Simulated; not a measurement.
**Gd: magnetism under pressure and tension**

At what volume does Gd lose its moments? The runs shown use LAPW and crystal datasets. Companion runs by PAW are cited. Its runs: free moments (LAPW); volume scaled by 0.72 (LAPW); volume scaled by 0.72, no spin polarisation (LAPW); volume scaled by 0.8 (LAPW and crystal datasets); volume scaled by 0.85 (LAPW).

Computed with an electronic-structure code (DFT PBE, with the methods named in each step, unless a step's input says otherwise).

1 further run of the same task is left out (it didn't finish). Runs told in other sessions of the task aren't counted.

## 1. The system as given

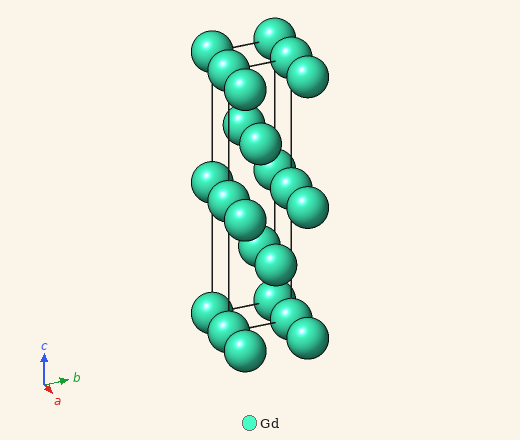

Start, viewed slightly off an axis; gadolinium teal. 2×1×1 cells are drawn. Atoms on the faces are drawn again on the opposite ones.

Coordinates:

```cif
data_structure
_symmetry_space_group_name_H-M 'P 1'
_symmetry_Int_Tables_number 1
_cell_length_a 3.6555
_cell_length_b 3.6555
_cell_length_c 11.7796
_cell_angle_alpha 90.000
_cell_angle_beta 90.000
_cell_angle_gamma 120.000
_cell_volume 136.32
loop_
_atom_site_label
_atom_site_type_symbol
_atom_site_fract_x
_atom_site_fract_y
_atom_site_fract_z
_atom_site_occupancy
Gd1 Gd 0.00000 0.00000 0.00000 1
Gd2 Gd 0.00000 0.00000 0.50000 1
Gd3 Gd 0.33333 0.66667 0.24808 1
Gd4 Gd 0.66667 0.33333 0.75192 1
```

Atoms are numbered in the order of the input: Gd1, Gd2, Gd3, Gd4.

## 2. Free moments, LAPW

The input, input.yaml:

```yaml
crystal:
  lattice:
    - [3.6555206459, 0.0, 0.0]
    - [-1.827760323, 3.1657737434, 0.0]
    - [0.0, 0.0, 11.77960696]
  atoms:
    - { symbol: Gd, position: [0.0, 0.0, 0.0], spin: 7.0 }
    - { symbol: Gd, position: [0.0, 0.0, 0.5], spin: -7.0 }
    - { symbol: Gd, position: [0.3333333333, 0.6666666667, 0.24808348], spin: 7.0 }
    - { symbol: Gd, position: [0.6666666667, 0.3333333333, 0.75191652], spin: 7.0 }
magnetization:
  spin_polarized: true
kpoints:
  mp_grid: { grid: [9, 9, 3] }
scf:
  occupations: { method: fermi_dirac, width: 0.05 }
hamiltonian:
  xc: pbe
  pseudopotentials: { kind: all_electron, lapw: { basis_error: 0.001 } }
output:
  forces: true
  stress: true
  eigenvalues: false
  populations: true
```

Started as:

```
> dft run input.yaml --threads 2 --pin off --max-ram 6144MiB --backend cpu --events-out ev --progress --plain --runs-dir out
```

The log of the run:

```text
settings of this run that can trade accuracy for cost: output.eigenvalues: false. Do not mix this run's numbers with those of runs without the same settings; the input reference describes each key
Gd: projections on atomic orbitals take those of the free atom 1s2 2s2 2p6 3s2 3p6 3d10 4s2 4p6 4d10 4f7 5s2 5p6 5d1 6s2, of charge +0.00 (hamiltonian.pseudopotentials.projection_atoms)
LAPW: plane waves up to 6.325 Å⁻¹, error target 1.0e-3 eV per atom; small_component_spin mean_spin; Gd in spheres of 1.802 Å, 28 of its electrons in bands, Dirac shells []
Engine: dft
Pseudopotentials: kind: all_electron
Pseudopotential: Gd, LAPW, valence charge 28, Koelling and Harmon's equation, gaussian nucleus
Functional definition: PBE
  parameter kappa = 0.804
  parameter beta = 0.06672455060314922
  exchange = pbe_x(kappa = kappa, mu = beta*pi^2/3)
  correlation = pbe_c(beta = beta)
Crystal: 4 atoms, lattice volume = 136.320 Å³
Basis set: ecut = 152.41644577387692 eV, 599 PW (Γ), exchange–correlation at level 2
Bands: 84, of which v1, the nominal top of the filled ones, is band 56 counted from 1 (55 counted from 0)
Symmetry: 12 space group operations
Space group: P-3m1 (ITA 164), of the structure as read, at distance tolerance 5.1e-5 Å
Magnetic group: BNS 164.85 (UNI 1315), of the structure as read, at distance tolerance 5.1e-5 Å
k-points: 31 of 243
Non-local potential: Gd, projectors of the file, none
Initial density: superposition of atomic densities (chi_scale 0.1, normalization cell)
Starting moments: Σ|m| = 28 μB on 4 of 4 sites
Initial wavefunctions: plane waves of lowest kinetic energy (no species holds an atomic orbital)
Functional: x = pbe(κ = 0.804, μ = 0.2195149727645171), c = pbe(β = 0.06672455060314922)
iter 1 solved again at ethr=1.23e-4 eV; its pass at ethr=1.00e-1 eV (dr2=1.37e-1 eV) is discarded
SCF iter   1: F=—  HF=-1226772.556462 eV  |F-HF|=—  |Δ(HF+E_count)|=         —  Δρ=6.06e-3 (↑6.06e-3 ↓5.60e-3)  dr2=1.38e-1  dr2_m=2.86e-2  M=14.628 μB ∫|m|=29.200 μB  β_m=0.30  ethr=1.23e-4  ⟨swp⟩=2.8  Hψ=32692  notcnv=0
Mixer restart at iter 1: flushing history
preconditioner: auto → Kerker (q_TF=auto, 2.640 Å⁻¹)  [metal: Δε(μ)=0.015 eV  Ē_g=12.011 eV  σ=0.050 eV  W_gap=0.08  n_scr=50 (ndim 8)  ℏωp=25.4 eV  f_vac=0.000  D(μ)=6.87/eV (n_scr^D=64)]
spin=Collinear: Kerker preconditioning applied to the charge; magnetization (m = ρ↑ − ρ↓) channel mixes plain (no charge-response kernel on spin).
SCF iter   2: F=—  HF=-1226772.577455 eV  |F-HF|=—  |Δ(HF+E_count)|=   2.10e-2  Δρ=4.95e-3 (↑4.95e-3 ↓4.78e-3)  dr2=6.56e-2  dr2_m=2.00e-2  M=14.733 μB ∫|m|=29.364 μB  β_m=0.56  ethr=1.23e-4  ⟨swp⟩=2.0  Hψ=15540  notcnv=0
SCF iter   3: F=—  HF=-1226772.923831 eV  |F-HF|=—  |Δ(HF+E_count)|=   3.46e-1  Δρ=2.02e-3 (↑2.02e-3 ↓1.67e-3)  dr2=2.22e-2  dr2_m=2.74e-3  M=14.886 μB ∫|m|=29.618 μB  β_m=0.48  ethr=5.86e-5  ⟨swp⟩=3.0  Hψ=16381  notcnv=0
SCF iter   4: F=—  HF=-1226772.986301 eV  |F-HF|=—  |Δ(HF+E_count)|=   6.25e-2  Δρ=1.42e-3 (↑1.37e-3 ↓1.42e-3)  dr2=7.58e-3  dr2_m=1.44e-3  M=14.949 μB ∫|m|=29.715 μB  β_m=0.74  ethr=1.98e-5  ⟨swp⟩=2.3  Hψ=15110  notcnv=0
SCF iter   5: F=—  HF=-1226773.066167 eV  |F-HF|=—  |Δ(HF+E_count)|=         —  Δρ=9.59e-4 (↑9.59e-4 ↓8.03e-4)  dr2=9.88e-3  dr2_m=5.99e-4  M=15.010 μB ∫|m|=29.812 μB  β_m=0.73  ethr=6.77e-6  ⟨swp⟩=3.0  Hψ=15924  notcnv=0
the basis was enlarged: its passes take 1.2 MiB over the memory plan, 2 of 2 planned eigensolver slots
SCF iter   6: F=—  HF=-1226773.077226 eV  |F-HF|=—  |Δ(HF+E_count)|=   1.11e-2  Δρ=8.76e-4 (↑4.05e-4 ↓8.76e-4)  dr2=2.10e-2  dr2_m=3.07e-4  M=15.056 μB ∫|m|=29.878 μB  β_m=0.64  ethr=6.77e-6  ⟨swp⟩=2.6  Hψ=15278  notcnv=0
SCF iter   7: F=—  HF=-1226773.081867 eV  |F-HF|=—  |Δ(HF+E_count)|=   4.64e-3  Δρ=4.93e-4 (↑1.78e-4 ↓4.93e-4)  dr2=6.16e-3  dr2_m=8.96e-5  M=15.103 μB ∫|m|=29.943 μB  β_m=0.52  ethr=6.77e-6  ⟨swp⟩=3.0  Hψ=15342  notcnv=0
iter 8 solved again at ethr=1.11e-7 eV; its pass at ethr=5.50e-6 eV (dr2=1.24e-4 eV) is discarded
SCF iter   8: F=—  HF=-1226773.082169 eV  |F-HF|=—  |Δ(HF+E_count)|=   3.02e-4  Δρ=1.89e-4 (↑1.52e-4 ↓1.89e-4)  dr2=1.24e-4  dr2_m=2.61e-5  M=15.154 μB ∫|m|=30.008 μB  β_m=0.64  ethr=1.11e-7  ⟨swp⟩=2.5  Hψ=25426  notcnv=0
SCF iter   9: F=—  HF=-1226773.082817 eV  |F-HF|=—  |Δ(HF+E_count)|=   6.49e-4  Δρ=1.06e-4 (↑8.01e-5 ↓1.06e-4)  dr2=4.08e-5  dr2_m=8.72e-6  M=15.195 μB ∫|m|=30.056 μB  β_m=0.63  ethr=1.10e-7  ⟨swp⟩=3.0  Hψ=15971  notcnv=0
SCF iter  10: F=—  HF=-1226773.082971 eV  |F-HF|=—  |Δ(HF+E_count)|=   1.54e-4  Δρ=7.17e-5 (↑4.68e-5 ↓7.17e-5)  dr2=3.47e-5  dr2_m=3.14e-6  M=15.214 μB ∫|m|=30.079 μB  β_m=0.64  ethr=3.64e-8  ⟨swp⟩=3.0  Hψ=15944  notcnv=0
SCF iter  11: F=—  HF=-1226773.083082 eV  |F-HF|=—  |Δ(HF+E_count)|=   1.11e-4  Δρ=3.77e-5 (↑3.77e-5 ↓3.40e-5)  dr2=7.57e-5  dr2_m=4.56e-7  M=15.235 μB ∫|m|=30.103 μB  β_m=0.54  ethr=3.09e-8  ⟨swp⟩=3.0  Hψ=15971  notcnv=0
SCF iter  12: F=—  HF=-1226773.083081 eV  |F-HF|=—  |Δ(HF+E_count)|=   1.18e-6  Δρ=2.07e-5 (↑1.42e-5 ↓2.07e-5)  dr2=2.57e-6  dr2_m=1.87e-7  M=15.238 μB ∫|m|=30.106 μB  β_m=0.77  ethr=3.09e-8  ⟨swp⟩=2.0  Hψ=15247  notcnv=0
SCF iter  13: F=—  HF=-1226773.083084 eV  |F-HF|=—  |Δ(HF+E_count)|=   3.59e-6  Δρ=1.45e-5 (↑6.93e-6 ↓1.45e-5)  dr2=4.37e-6  dr2_m=5.66e-8  M=15.242 μB ∫|m|=30.110 μB  β_m=0.77  ethr=2.29e-9  ⟨swp⟩=3.0  Hψ=15691  notcnv=0
SCF iter  14: F=—  HF=-1226773.083085 eV  |F-HF|=—  |Δ(HF+E_count)|=   4.57e-7  Δρ=6.65e-6 (↑3.66e-6 ↓6.65e-6)  dr2=7.53e-7  dr2_m=1.36e-8  M=15.244 μB ∫|m|=30.113 μB  β_m=0.66  ethr=2.29e-9  ⟨swp⟩=3.0  Hψ=15601  notcnv=0
SCF iter  15: F=—  HF=-1226773.083085 eV  |F-HF|=—  |Δ(HF+E_count)|=   3.23e-7  Δρ=3.88e-6 (↑1.61e-6 ↓3.88e-6)  dr2=2.98e-7  dr2_m=4.64e-9  M=15.244 μB ∫|m|=30.112 μB  β_m=0.70  ethr=6.73e-10  ⟨swp⟩=3.0  Hψ=15710  notcnv=0
SCF iter  16: F=—  HF=-1226773.083085 eV  |F-HF|=—  |Δ(HF+E_count)|=   8.24e-8  Δρ=1.88e-6 (↑9.16e-7 ↓1.88e-6)  dr2=3.48e-8  dr2_m=1.48e-9  M=15.243 μB ∫|m|=30.111 μB  β_m=0.69  ethr=2.66e-10  ⟨swp⟩=2.9  Hψ=15456  notcnv=0
SCF iter  17: F=-1226773.083085 eV  HF=-1226773.083085 eV  |F-HF|=9.64e-8  |Δ(HF+E_count)|=   1.65e-8  Δρ=1.58e-6 (↑1.58e-6 ↓1.16e-6)  dr2=5.79e-8  dr2_m=1.44e-9  M=15.243 μB ∫|m|=30.111 μB  ethr=3.11e-11  ⟨swp⟩=3.0  Hψ=15692  notcnv=0
SCF 1 converged in 17 iterations: F = -1226773.083085 eV  dr2 = 5.79e-8
WARN: an SCF from antiferromagnetic starting moments (-7.00, -7.00, 7.00, 7.00 Bohr magnetons, atom by atom) was not made, by what the run has read of turns of its moments that order reads lower: the deck asks for what bars it, or types moments that do (magnetization.spin_polarized, in the input reference, names some of the keys), or the run goes by scf.lower_state_search: light, the default, which as a rule tries one only behind a close that has lost an order of both signs, or on which an open d or half-filled 4f shell of a PAW file has lost a moment that was set nearer to Hund's than to what is left; or, under a Hubbard U, one that names an f shell that the input leaves bare beside given moments, or a larger moment for a shell of low spin that is given one. standard, with a start from the atoms, tries one behind each close (in a relaxation, ahead of its steps or at their end). To set out from that order, type those moments (crystal.atoms[].spin; where shells were raised to Hund's moment, beside crystal.symmetry.detect: false) under scf.lower_state_search: light. The bands of the close that named these starting moments, or of the one ahead of a search that led to it (under cold or Methfessel-Paxton smearing those of the Gaussian ahead of it) read a cost of -36.31 meV for the turn to them, carried on from a small turn
SCF converged after 17 iterations
Magnetization: 15.2431 μB (63.6216 up, 48.3784 down)
Absolute magnetization: 30.1108 μB (∫|ρ↑−ρ↓|)
Spin contamination: 7.3254 ħ² per cell (⟨S²⟩ above its minimum at these occupations)
Per-site moments (μB) at R_I (Å): [(7.490682334886813, 1.8023779619346243), (-7.331695575426842, 1.8023779619346243), (7.387886732734902, 1.8023779619346243), (7.387886732734902, 1.8023779619346243)]
Free energy (F): -1226773.083085 eV
Harris-Foulkes:  -1226773.083085 eV  (|F-HF|=9.64e-8)
Internal energy: -1226773.009463 eV  (E = F + TS)
E sigma→0 (E₀):  -1226773.046274 eV
Entropy (-TS):   -0.073622 eV (-18.405 meV/atom)
Fermi energy:    13.782870 eV
--- Per-component energies (eV) ---
  E_band       = -5089.517644
  E_kinetic    = 1333489.532457
  E_xc         = -27218.651942
  E_electrostatic = -2533043.889978  (all electrons and nuclei)
  E_smearing   = -0.073622  (= −TS)
  E_closure    = 0.000000  (closes the sum)
  E_atoms      = -1226716.715253  (free atoms, spherical and without spin; not in F)
  Σ components = -1226773.083085   (vs F -1226773.083085, Δ=0.00e0)
  Basis errors (estimates in eV, not in F): energy 2.4e-4 per atom: plane waves 1.7e-4 (8.8e-5 summed), levels above the bands 1.2e-33, relativity 2.5e-7, radial functions 7.1e-5, core shells 2.5e-7; eigenvalues (radial functions only) 1.0e-6; not estimated: angular momenta, meshes, grids; target (lapw.basis_error) 1.0e-3; muffin-tin radii Gd 1.802 Å
--- Forces (eV/Å), atoms counted from 1 ---
  atom   1  Gd    -0.00000000    -0.00000000     0.00000000
  atom   2  Gd    -0.00000000    -0.00000000     0.00000000
  atom   3  Gd     0.00000000     0.00000000     0.10899566
  atom   4  Gd    -0.00000000    -0.00000000    -0.10899566
  max |Σ_I F_I| component: 1.85e-17 eV/Å
--- Stress (GPa, compression-positive) ---
       -0.747328       0.000000       0.000000
        0.000000      -0.747328      -0.000000
        0.000000      -0.000000      -0.868948
  P = ⅓ Tr σ = -0.7879 GPa (-7.879 kbar)
--- Löwdin populations: 4 sites ---
  site symbol       q [e]    m [muB]
     0     Gd     63.9383     7.6263
     1     Gd     63.9788    -7.4518
     2     Gd     63.9609     7.5185
     3     Gd     63.9609     7.5185
  spilling = 0.000630 (of n_electrons = 256.000000)
settings of this run that can trade accuracy for cost: output.eigenvalues: false. Do not mix this run's numbers with those of runs without the same settings; the input reference describes each key
```

Caution: the run may have ended on a state that is not the lowest.

Wall time 69 s (2 threads of Arm Neoverse V2, shared host); peak memory 0.91 GiB.

Read from it: total moment 15.24 μB; site moments Gd1 7.49, Gd2 -7.33, Gd3 7.39, Gd4 7.39 μB; pressure -0.79 GPa.

## 3. Volume scaled by 0.72, LAPW

input.yaml: that of step 2 with these lines changed.

```diff
@@ -2,5 +2,5 @@
   lattice:
-    - [3.6555206459, 0.0, 0.0]
-    - [-1.827760323, 3.1657737434, 0.0]
-    - [0.0, 0.0, 11.77960696]
+    - [3.2763735147, 0.0, 0.0]
+    - [-1.6381867574, 2.8374226961, 0.0]
+    - [0.0, 0.0, 10.5578373086]
   atoms:
```

Started as:

```
> dft run input.yaml --threads 2 --pin off --max-ram 6144MiB --backend cpu --events-out ev --progress --plain --runs-dir out
```

The log of the run:

```text
settings of this run that can trade accuracy for cost: output.eigenvalues: false. Do not mix this run's numbers with those of runs without the same settings; the input reference describes each key
Gd: projections on atomic orbitals take those of the free atom 1s2 2s2 2p6 3s2 3p6 3d10 4s2 4p6 4d10 4f7 5s2 5p6 5d1 6s2, of charge +0.00 (hamiltonian.pseudopotentials.projection_atoms)
LAPW: plane waves up to 7.273 Å⁻¹, error target 1.0e-3 eV per atom; small_component_spin mean_spin; Gd in spheres of 1.615 Å, 34 of its electrons in bands, Dirac shells []
Engine: dft
Pseudopotentials: kind: all_electron
Pseudopotential: Gd, LAPW, valence charge 34, Koelling and Harmon's equation, gaussian nucleus
Functional definition: PBE
  parameter kappa = 0.804
  parameter beta = 0.06672455060314922
  exchange = pbe_x(kappa = kappa, mu = beta*pi^2/3)
  correlation = pbe_c(beta = beta)
Crystal: 4 atoms, lattice volume = 98.150 Å³
Basis set: ecut = 201.54676876215206 eV, 637 PW (Γ), exchange–correlation at level 2
Bands: 99, of which v1, the nominal top of the filled ones, is band 68 counted from 1 (67 counted from 0)
Symmetry: 12 space group operations
Space group: P-3m1 (ITA 164), of the structure as read, at distance tolerance 4.6e-5 Å
Magnetic group: BNS 164.85 (UNI 1315), of the structure as read, at distance tolerance 4.6e-5 Å
k-points: 31 of 243
Non-local potential: Gd, projectors of the file, none
Initial density: superposition of atomic densities (chi_scale 0.1, normalization cell)
Starting moments: Σ|m| = 28 μB on 4 of 4 sites
Initial wavefunctions: plane waves of lowest kinetic energy (no species holds an atomic orbital)
Functional: x = pbe(κ = 0.804, μ = 0.2195149727645171), c = pbe(β = 0.06672455060314922)
iter 1 solved again at ethr=1.12e-4 eV; its pass at ethr=1.00e-1 eV (dr2=1.52e-1 eV) is discarded
SCF iter   1: F=—  HF=-1226771.632502 eV  |F-HF|=—  |Δ(HF+E_count)|=         —  Δρ=5.78e-3 (↑5.78e-3 ↓4.66e-3)  dr2=1.53e-1  dr2_m=1.25e-2  M=14.226 μB ∫|m|=28.631 μB  β_m=0.30  ethr=1.12e-4  ⟨swp⟩=2.9  Hψ=37513  notcnv=0
Mixer restart at iter 1: flushing history
preconditioner: auto → Kerker (q_TF=auto, 2.881 Å⁻¹)  [metal: Δε(μ)=0.005 eV  Ē_g=12.840 eV  σ=0.050 eV  W_gap=0.03  n_scr=50 (ndim 8)  ℏωp=30.0 eV  f_vac=0.000  D(μ)=4.54/eV (n_scr^D=50)]
spin=Collinear: Kerker preconditioning applied to the charge; magnetization (m = ρ↑ − ρ↓) channel mixes plain (no charge-response kernel on spin).
SCF iter   2: F=—  HF=-1226771.627623 eV  |F-HF|=—  |Δ(HF+E_count)|=   4.88e-3  Δρ=4.45e-3 (↑4.45e-3 ↓3.74e-3)  dr2=6.84e-2  dr2_m=7.86e-3  M=14.243 μB ∫|m|=28.691 μB  β_m=0.60  ethr=1.12e-4  ⟨swp⟩=2.0  Hψ=17668  notcnv=0
SCF iter   3: F=—  HF=-1226771.721639 eV  |F-HF|=—  |Δ(HF+E_count)|=   9.40e-2  Δρ=1.50e-3 (↑1.50e-3 ↓1.13e-3)  dr2=1.93e-2  dr2_m=5.62e-4  M=14.251 μB ∫|m|=28.805 μB  β_m=0.66  ethr=5.03e-5  ⟨swp⟩=2.0  Hψ=18031  notcnv=0
SCF iter   4: F=—  HF=-1226771.740742 eV  |F-HF|=—  |Δ(HF+E_count)|=         —  Δρ=8.99e-4 (↑8.55e-4 ↓8.99e-4)  dr2=4.15e-3  dr2_m=2.33e-4  M=14.252 μB ∫|m|=28.825 μB  β_m=0.83  ethr=1.42e-5  ⟨swp⟩=2.0  Hψ=17627  notcnv=0
the basis was enlarged: its passes take 2.2 MiB over the memory plan, 2 of 2 planned eigensolver slots
SCF iter   5: F=—  HF=-1226771.754823 eV  |F-HF|=—  |Δ(HF+E_count)|=   1.41e-2  Δρ=4.55e-4 (↑4.55e-4 ↓4.17e-4)  dr2=2.42e-3  dr2_m=5.14e-5  M=14.231 μB ∫|m|=28.823 μB  β_m=0.82  ethr=3.06e-6  ⟨swp⟩=2.4  Hψ=17665  notcnv=0
SCF iter   6: F=—  HF=-1226771.760423 eV  |F-HF|=—  |Δ(HF+E_count)|=   5.60e-3  Δρ=2.06e-4 (↑2.06e-4 ↓1.76e-4)  dr2=4.11e-4  dr2_m=7.33e-6  M=14.217 μB ∫|m|=28.819 μB  β_m=0.60  ethr=1.78e-6  ⟨swp⟩=2.5  Hψ=17671  notcnv=0
iter 7 solved again at ethr=1.93e-8 eV; its pass at ethr=3.02e-7 eV (dr2=2.63e-5 eV) is discarded
SCF iter   7: F=—  HF=-1226771.760267 eV  |F-HF|=—  |Δ(HF+E_count)|=   1.56e-4  Δρ=6.47e-5 (↑5.74e-5 ↓6.47e-5)  dr2=2.63e-5  dr2_m=5.12e-7  M=14.212 μB ∫|m|=28.819 μB  β_m=0.67  ethr=1.93e-8  ⟨swp⟩=2.0  Hψ=29409  notcnv=0
SCF iter   8: F=—  HF=-1226771.760267 eV  |F-HF|=—  |Δ(HF+E_count)|=   1.40e-7  Δρ=3.41e-5 (↑3.21e-5 ↓3.41e-5)  dr2=6.09e-6  dr2_m=2.25e-7  M=14.210 μB ∫|m|=28.817 μB  β_m=0.67  ethr=1.93e-8  ⟨swp⟩=2.3  Hψ=17651  notcnv=0
SCF iter   9: F=—  HF=-1226771.760268 eV  |F-HF|=—  |Δ(HF+E_count)|=   1.51e-6  Δρ=2.30e-5 (↑2.30e-5 ↓2.21e-5)  dr2=4.29e-6  dr2_m=1.02e-7  M=14.209 μB ∫|m|=28.817 μB  β_m=0.61  ethr=4.48e-9  ⟨swp⟩=2.0  Hψ=17628  notcnv=0
SCF iter  10: F=—  HF=-1226771.760268 eV  |F-HF|=—  |Δ(HF+E_count)|=   1.06e-7  Δρ=1.35e-5 (↑1.35e-5 ↓1.15e-5)  dr2=2.25e-6  dr2_m=2.64e-8  M=14.208 μB ∫|m|=28.816 μB  β_m=0.58  ethr=3.15e-9  ⟨swp⟩=2.0  Hψ=17628  notcnv=0
SCF iter  11: F=—  HF=-1226771.760268 eV  |F-HF|=—  |Δ(HF+E_count)|=   3.63e-8  Δρ=5.32e-6 (↑5.32e-6 ↓4.82e-6)  dr2=2.04e-7  dr2_m=4.65e-9  M=14.208 μB ∫|m|=28.816 μB  β_m=0.79  ethr=1.65e-9  ⟨swp⟩=2.0  Hψ=17628  notcnv=0
SCF iter  12: F=—  HF=-1226771.760268 eV  |F-HF|=—  |Δ(HF+E_count)|=   6.73e-8  Δρ=2.03e-6 (↑2.00e-6 ↓2.03e-6)  dr2=3.76e-8  dr2_m=4.84e-10  M=14.207 μB ∫|m|=28.815 μB  β_m=0.85  ethr=1.50e-10  ⟨swp⟩=2.5  Hψ=17675  notcnv=0
SCF iter  13: F=-1226771.760268 eV  HF=-1226771.760268 eV  |F-HF|=7.92e-9  |Δ(HF+E_count)|=   1.75e-8  Δρ=1.07e-6 (↑1.07e-6 ↓9.67e-7)  dr2=7.11e-9  dr2_m=1.58e-10  M=14.207 μB ∫|m|=28.815 μB  ethr=2.76e-11  ⟨swp⟩=2.0  Hψ=17630  notcnv=0
SCF 1 converged in 13 iterations: F = -1226771.760268 eV  dr2 = 7.11e-9
WARN: an SCF from antiferromagnetic starting moments (-7.00, -7.00, 7.00, 7.00 Bohr magnetons, atom by atom) was not made, by what the run has read of turns of its moments that order reads lower: the deck asks for what bars it, or types moments that do (magnetization.spin_polarized, in the input reference, names some of the keys), or the run goes by scf.lower_state_search: light, the default, which as a rule tries one only behind a close that has lost an order of both signs, or on which an open d or half-filled 4f shell of a PAW file has lost a moment that was set nearer to Hund's than to what is left; or, under a Hubbard U, one that names an f shell that the input leaves bare beside given moments, or a larger moment for a shell of low spin that is given one. standard, with a start from the atoms, tries one behind each close (in a relaxation, ahead of its steps or at their end). To set out from that order, type those moments (crystal.atoms[].spin; where shells were raised to Hund's moment, beside crystal.symmetry.detect: false) under scf.lower_state_search: light. The bands of the close that named these starting moments, or of the one ahead of a search that led to it (under cold or Methfessel-Paxton smearing those of the Gaussian ahead of it) read a cost of -113.67 meV for the turn to them, carried on from a small turn
SCF converged after 13 iterations
Magnetization: 14.2074 μB (75.1037 up, 60.8963 down)
Absolute magnetization: 28.8153 μB (∫|ρ↑−ρ↓|)
Spin contamination: 7.2419 ħ² per cell (⟨S²⟩ above its minimum at these occupations)
Per-site moments (μB) at R_I (Å): [(7.069817145193987, 1.6154370307412502), (-7.215223619673925, 1.6154370307412502), (7.123925046846811, 1.6154370307412502), (7.123925046846811, 1.6154370307412502)]
Free energy (F): -1226771.760268 eV
Harris-Foulkes:  -1226771.760268 eV  (|F-HF|=7.92e-9)
Internal energy: -1226771.715443 eV  (E = F + TS)
E sigma→0 (E₀):  -1226771.737856 eV
Entropy (-TS):   -0.044825 eV (-11.206 meV/atom)
Fermi energy:    19.748454 eV
--- Per-component energies (eV) ---
  E_band       = -10338.765857
  E_kinetic    = 1333517.859481
  E_xc         = -27228.985764
  E_electrostatic = -2533060.589160  (all electrons and nuclei)
  E_smearing   = -0.044825  (= −TS)
  E_closure    = 0.000000  (closes the sum)
  E_atoms      = -1226716.715253  (free atoms, spherical and without spin; not in F)
  Σ components = -1226771.760268   (vs F -1226771.760268, Δ=0.00e0)
  Basis errors (estimates in eV, not in F): energy 2.3e-4 per atom: plane waves 1.8e-4 (9.3e-5 summed), levels above the bands 1.2e-63, relativity 2.5e-7, radial functions 5.2e-5, core shells 8.2e-8; eigenvalues (radial functions only) 4.3e-7; not estimated: angular momenta, meshes, grids; target (lapw.basis_error) 1.0e-3; muffin-tin radii Gd 1.615 Å
--- Forces (eV/Å), atoms counted from 1 ---
  atom   1  Gd    -0.00000000     0.00000000     0.00000000
  atom   2  Gd    -0.00000000    -0.00000000     0.00000000
  atom   3  Gd     0.00000000     0.00000000     0.12286326
  atom   4  Gd    -0.00000000    -0.00000000    -0.12286326
  max |Σ_I F_I| component: 1.85e-17 eV/Å
--- Stress (GPa, compression-positive) ---
       15.486850       0.000000      -0.000000
        0.000000      15.486850       0.000000
       -0.000000       0.000000      15.410571
  P = ⅓ Tr σ = 15.4614 GPa (154.614 kbar)
--- Löwdin populations: 4 sites ---
  site symbol       q [e]    m [muB]
     0     Gd     63.9837     7.1331
     1     Gd     63.9853    -7.3534
     2     Gd     63.9823     7.2200
     3     Gd     63.9823     7.2200
  spilling = 0.000259 (of n_electrons = 256.000000)
settings of this run that can trade accuracy for cost: output.eigenvalues: false. Do not mix this run's numbers with those of runs without the same settings; the input reference describes each key
```

Caution: the run may have ended on a state that is not the lowest.

Wall time 69 s (2 threads of Arm Neoverse V2, shared host); peak memory 1 GiB.

Read from it: total moment 14.21 μB; site moments Gd1 7.07, Gd2 -7.22, Gd3 7.12, Gd4 7.12 μB; pressure 15.46 GPa.

(Continued in part 2 of 3.)
